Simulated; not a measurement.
# SO (triplet): one molecule under many settings, part 2 of 2

Gaussian basis; the settings change from run to run.

### 7 B97M-V/def2-mTZVP

Set apart from the defaults: atoms shaken by 0.15 Å, high accuracy, the search for lower states set to off.

in.yaml

```yaml
crystal:
  periodic: [false, false, false]
  atoms:
    - {symbol: O, position_ang: [-0.044353, 0.017364, -0.025272]}
    - {symbol: S, position_ang: [-0.035216, 0.037309, 1.428495]}
basis:
  gaussian: {orbitals: def2-mTZVP}
magnetization: {spin_polarized: true, initial_magnetization: 2}
hamiltonian: {xc: {name: B97M-V}}
accuracy: high
scf: {lower_state_search: off}
output: {forces: true}
```

Run with:

```sh
$ dft run in.yaml --threads 2 --pin off --events-out ev --progress --plain --max-ram 32768MiB --backend cpu
```

The log of the run:

```text
Functional definition: B97M-V
  name "B97M-V"
  cite "Mardirossian & Head-Gordon, J. Chem. Phys. 142, 074111 (2015) doi:10.1063/1.4907719"
  cite "Becke, J. Chem. Phys. 107, 8554 (1997) doi:10.1063/1.475007"
  cite "Vydrov & Van Voorhis, J. Chem. Phys. 133, 244103 (2010) doi:10.1063/1.3521275"
  # Of w^i u^j: cxij and so on, Table III.
  parameter cx00 = 1.000
  parameter cx01 = 1.308
  parameter cx02 = 1.901
  parameter cx10 = 0.416
  parameter cx11 = 3.070
  parameter css00 = 1.000
  parameter css02 = -1.855
  parameter css10 = -5.668
  parameter css32 = -20.497
  parameter css42 = -20.364
  parameter cos00 = 1.000
  parameter cos01 = 1.573
  parameter cos03 = -6.298
  parameter cos10 = 2.535
  parameter cos32 = -6.427
  parameter b = 6.0
  parameter c = 0.01
  gx(w, u) = cx00 + cx01*u + cx02*u^2 + (cx10 + cx11*u)*w
  gss(w, u) = css00 + css02*u^2 + css10*w + (css32*w^3 + css42*w^4)*u^2
  gos(w, u) = cos00 + cos01*u + cos03*u^3 + cos10*w + cos32*w^3*u^2
  exchange = spin_sum(e_x_unif_s*gx(b97_w, b97_u_x))
  correlation = spin_sum(e_c_pw_mod_same_spin*gss(b97_w, b97_u_same))
      + integral(e_c_pw_mod_opposite_spin*gos(b97_w_opposite, b97_u_opposite)) + vv10(b, c)
these checks for a lower state are left out or cut short: stability, starts, cluster_reference, orbital_swaps, neighbouring_geometries, increment
741 factors; integrals over basis functions are off by at most 3.9e-9 eV
mean field evaluation 1: about -12873.4567 eV, gradient 3.6e1 eV
mean field evaluation 2: about -12840.2319 eV, gradient 9.1e1 eV
mean field evaluation 4: about -12878.0097 eV, gradient 3.3e0 eV
mean field evaluation 8: about -12878.0612 eV, gradient 2.7e-2 eV
mean field evaluation 16: about -12878.0612 eV, gradient 7.5e-7 eV
mean field -12878.06120708 eV, -473.2600202967 hartree, gradient 2.5e-8 eV, S^2 2.007209; 0 other end points of the search recorded, 0 dependent functions left out
the calculation of the forces begins
reference -12878.06121022 eV, -473.2600204120 hartree; 13, 11 occupied and 33, 35 virtual orbitals, 741 factors
Total energy: -12878.06121022 eV, -473.2600204120 hartree
Atom 0 at    -0.044353     0.017364    -0.025272 Å, force    -0.022607    -0.049349    -3.596956 eV/Å
Atom 1 at    -0.035216     0.037309     1.428495 Å, force     0.022607     0.049349     3.596956 eV/Å
Dipole moment:     0.001736     0.003790     0.276213 e Å
Checks for a lower state left out: stability, starts, cluster_reference, orbital_swaps, neighbouring_geometries, increment
```

Wall time 3.5 s (2 threads of AMD EPYC 7R13, shared host).

Largest force 3.597 eV/Å, dipole 1.33 D, ⟨S²⟩ 2.007.

### 8 wB97M-V/6-31G

Options: coordinates scaled by 0.92, high accuracy.

in.yaml

```yaml
crystal:
  periodic: [false, false, false]
  atoms:
    - {symbol: O, position_ang: [0.000000, -0.000000, 0.000712]}
    - {symbol: S, position_ang: [-0.000000, 0.000000, 1.361888]}
basis:
  gaussian: {orbitals: 6-31G}
magnetization: {spin_polarized: true, initial_magnetization: 2}
hamiltonian: {xc: {name: wB97M-V}}
accuracy: high
output: {forces: true}
```

Launched as before.

The log of the run:

```text
Functional definition: wB97M-V
  name "wB97M-V"
  cite "Mardirossian & Head-Gordon, J. Chem. Phys. 144, 214110 (2016) doi:10.1063/1.4952647"
  cite "Becke, J. Chem. Phys. 107, 8554 (1997) doi:10.1063/1.475007"
  cite "Vydrov & Van Voorhis, J. Chem. Phys. 133, 244103 (2010) doi:10.1063/1.3521275"
  # Of w^i u^j: cxij and so on, Table III.
  parameter omega = 0.3/bohr
  parameter cx = 0.15
  parameter cx01 = 1.007
  parameter cx10 = 0.259
  parameter css00 = 0.443
  parameter css04 = -1.437
  parameter css10 = -4.535
  parameter css20 = -3.390
  parameter css43 = 4.278
  parameter cos00 = 1.000
  parameter cos10 = 1.358
  parameter cos20 = 2.924
  parameter cos21 = -8.812
  parameter cos60 = -1.390
  parameter cos61 = 9.142
  parameter b = 6.0
  parameter c = 0.01
  gx(w, u) = 1 - cx + cx01*u + cx10*w
  gss(w, u) = css00 + css04*u^4 + css10*w + css20*w^2 + css43*w^4*u^3
  gos(w, u) = cos00 + cos10*w + (cos20 + cos21*u)*w^2 + (cos60 + cos61*u)*w^6
  exchange = spin_sum(e_x_unif_sr(omega)*gx(b97_w, b97_u_x)) + cx*exact_x_sr(omega) + exact_x_lr(omega)
  correlation = spin_sum(e_c_pw_mod_same_spin*gss(b97_w, b97_u_same))
      + integral(e_c_pw_mod_opposite_spin*gos(b97_w_opposite, b97_u_opposite)) + vv10(b, c)
412 factors; integrals over basis functions are off by at most 3.0e-9 eV
137 factors; integrals over basis functions are off by at most 2.2e-9 eV
mean field evaluation 1: about -12872.8046 eV, gradient 2.3e1 eV
mean field evaluation 2: about -12871.5713 eV, gradient 3.1e1 eV
mean field evaluation 4: about -12875.0866 eV, gradient 4.5e-1 eV
mean field evaluation 8: about -12875.1250 eV, gradient 2.6e-2 eV
mean field evaluation 16: about -12875.1250 eV, gradient 7.4e-7 eV
mean field -12875.12497758 eV, -473.1521158528 hartree, gradient 8.1e-8 eV, S^2 2.003493; 0 other end points of the search recorded, 0 dependent functions left out
the calculation of the forces begins
reference -12875.12497976 eV, -473.1521159332 hartree; 13, 11 occupied and 9, 11 virtual orbitals, 412 factors
Total energy: -12875.12497976 eV, -473.1521159332 hartree
Atom 0 at     0.000000    -0.000000     0.000712 Å, force    -0.000000     0.000000   -20.692502 eV/Å
Atom 1 at    -0.000000     0.000000     1.361888 Å, force     0.000000    -0.000000    20.692502 eV/Å
Dipole moment:     0.000000     0.000000     0.316701 e Å
```

It took 5.5 s on 2 threads of AMD EPYC 7R13, shared host; peak memory 0.36 GiB.

Largest force 20.693 eV/Å, dipole 1.52 D, ⟨S²⟩ 2.003.

### 9 LC-wPBE/x2c-TZVPPall

Options: multiplicity 5, a point charge of -1.00 e beside it.

in.yaml

```yaml
crystal:
  periodic: [false, false, false]
  atoms:
    - {symbol: O, position_ang: [0.000000, -0.000000, 0.000774]}
    - {symbol: S, position_ang: [-0.000000, 0.000000, 1.480313]}
basis:
  gaussian: {orbitals: x2c-TZVPPall, point_charges: [{charge: -1.00, position_ang: [3.235, 0.329, -0.281]}]}
magnetization: {spin_polarized: true, initial_magnetization: 4}
hamiltonian: {xc: {name: LC-wPBE}}
output: {forces: true}
```

Same command.

The log of the run:

```text
Functional definition: LC-wPBE
  name "LC-wPBE"
  cite "Vydrov & Scuseria, J. Chem. Phys. 125, 234109 (2006) doi:10.1063/1.2409292"
  cite "Heyd & Scuseria, J. Chem. Phys. 120, 7274 (2004) doi:10.1063/1.1668634"
  cite "Ernzerhof & Perdew, J. Chem. Phys. 109, 3313 (1998) doi:10.1063/1.476928"
  cite "Perdew, Burke & Ernzerhof, Phys. Rev. Lett. 77, 3865 (1996) doi:10.1103/PhysRevLett.77.3865"
  parent pbe
  parameter omega = 0.4/bohr
  exchange = pbe_x_sr(omega) + exact_x_lr(omega)
  correlation = pbe_c
443 factors; their error is unknown
102 factors; integrals over basis functions are off by at most 7.0e-5 eV
mean field evaluation 1: about -12899.4474 eV, gradient 1.5e1 eV
mean field evaluation 2: about -12899.6400 eV, gradient 1.5e1 eV
mean field evaluation 4: about -12900.4850 eV, gradient 1.3e0 eV
mean field evaluation 8: about -12900.8264 eV, gradient 7.2e-1 eV
mean field evaluation 16: about -12900.9289 eV, gradient 1.3e-5 eV
mean field -12900.92891797 eV, -474.1003931719 hartree, gradient 4.1e-6 eV, S^2 6.004808; 4 other end points of the search recorded, 0 dependent functions left out
the calculation of the forces begins
reference -12900.92891798 eV, -474.1003931721 hartree; 14, 10 occupied and 59, 63 virtual orbitals, 443 factors
Total energy: -12900.92891798 eV, -474.1003931721 hartree
Relativity: scalar
Atom 0 at     0.000000    -0.000000     0.000774 Å, force     0.098909     0.010059   -14.112479 eV/Å
Atom 1 at    -0.000000     0.000000     1.480313 Å, force     0.174757     0.017773    14.008717 eV/Å
Dipole moment:     0.172790     0.017573    -0.259464 e Å
```

Wall time 2.5 s (2 threads of AMD EPYC 7R13, shared host).

Largest force 14.113 eV/Å, dipole 1.50 D, ⟨S²⟩ 6.005.

### 10 rPW86-PBE/pcseg-2

Options: a grid of angular degree 11, relativity set to none.

in.yaml

```yaml
crystal:
  periodic: [false, false, false]
  atoms:
    - {symbol: O, position_ang: [0.000000, -0.000000, 0.000774]}
    - {symbol: S, position_ang: [-0.000000, 0.000000, 1.480313]}
basis:
  gaussian: {orbitals: pcseg-2, final_grid: {core_spheres: 5, valence_spheres: 4, degree: 11}}
magnetization: {spin_polarized: true, initial_magnetization: 2}
hamiltonian: {xc: {name: rPW86-PBE}, pseudopotentials: {relativity: none}}
output: {forces: true}
```

Same command.

The log of the run:

```text
Functional definition: rPW86-PBE
  name "rPW86-PBE"
  cite "Murray, Lee & Langreth, J. Chem. Theory Comput. 5, 2754 (2009) doi:10.1021/ct900365q"
  cite "Perdew, Burke & Ernzerhof, Phys. Rev. Lett. 77, 3865 (1996) doi:10.1103/PhysRevLett.77.3865"
  parent pbe
  exchange = rpw86_x
  correlation = pbe_c
404 factors; their error is unknown
mean field evaluation 1: about -12889.1770 eV, gradient 4.4e1 eV
mean field evaluation 2: about -12827.1141 eV, gradient 1.2e2 eV
mean field evaluation 4: about -12895.6165 eV, gradient 6.0e0 eV
mean field evaluation 8: about -12895.7773 eV, gradient 2.8e-1 eV
mean field evaluation 16: about -12895.7776 eV, gradient 1.6e-5 eV
mean field -12895.77755411 eV, -473.9110840415 hartree, gradient 1.6e-5 eV, S^2 2.004307; 0 other end points of the search recorded, 0 dependent functions left out
the calculation of the forces begins
reference -12895.77762649 eV, -473.9110867014 hartree; 13, 11 occupied and 51, 53 virtual orbitals, 404 factors
Total energy: -12895.77762649 eV, -473.9110867014 hartree
Atom 0 at     0.000000    -0.000000     0.000774 Å, force     0.000000    -0.000000    -1.787515 eV/Å
Atom 1 at    -0.000000     0.000000     1.480313 Å, force    -0.000000     0.000000     1.787515 eV/Å
Dipole moment:    -0.000000    -0.000000     0.333740 e Å
```

Wall time 0.71 s (2 threads of AMD EPYC 7R13, shared host).

Largest force 1.788 eV/Å, dipole 1.60 D, ⟨S²⟩ 2.004.

### 11 All runs side by side

```
               level  charge  multiplicity               geometry  functions  energy (eV)    time
       r2SCAN0/6-31G       0             3                 shaken         22   -12875.771  0.41 s
   B3LYP5/cc-pVTZ-DK       0             3                 shaken         64   -12910.694  0.81 s
r2SCAN50/def2-mTZVPP       0             3  relaxed, point charge         51   -12879.225  0.95 s
  wPBEh/x2c-TZVPPall       0             3                relaxed         73   -12908.052   1.3 s
      revPBE/pcseg-2       0             3                relaxed         64   -12879.930  0.66 s
   B97M-V/def2-mTZVP       0             3                 shaken         46   -12878.061   3.5 s
       wB97M-V/6-31G       0             3                 scaled         22   -12875.125   5.5 s
LC-wPBE/x2c-TZVPPall       0             5  relaxed, point charge         73   -12900.929   2.5 s
   rPW86-PBE/pcseg-2       0             3                relaxed         64   -12895.778  0.71 s
```

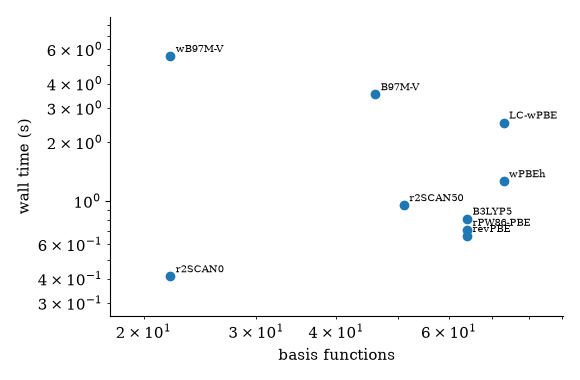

Wall time against the number of basis functions (shared host).

### 12 Outcome

What follows sums up all 2 parts.

```
                                         quantity                  value
                                             runs                      9
                                         quickest  r2SCAN0/6-31G, 0.41 s
                                          slowest   wB97M-V/6-31G, 5.5 s
spread of total energies, same state and geometry                28.1 eV
                  dipole, same state and geometry         1.60 to 1.60 D
```

wB97M-V/6-31G took 13 times as long as r2SCAN0/6-31G. The jobs differ in tasks and options as well as level. The totals spread over 28 eV; they can't be compared across methods or bases. Some of these runs are scalar-relativistic and others not, which shifts the totals of all-electron atoms past neon by eV; core potentials, where a basis has them, take the core out of the total altogether. At the PBE0-D4/def2-TZVP geometry and in the same state, runs without warnings or point charges leave forces up to 1.79 eV/Å (rPW86-PBE/pcseg-2), against 20.7 eV/Å where the atoms were moved.
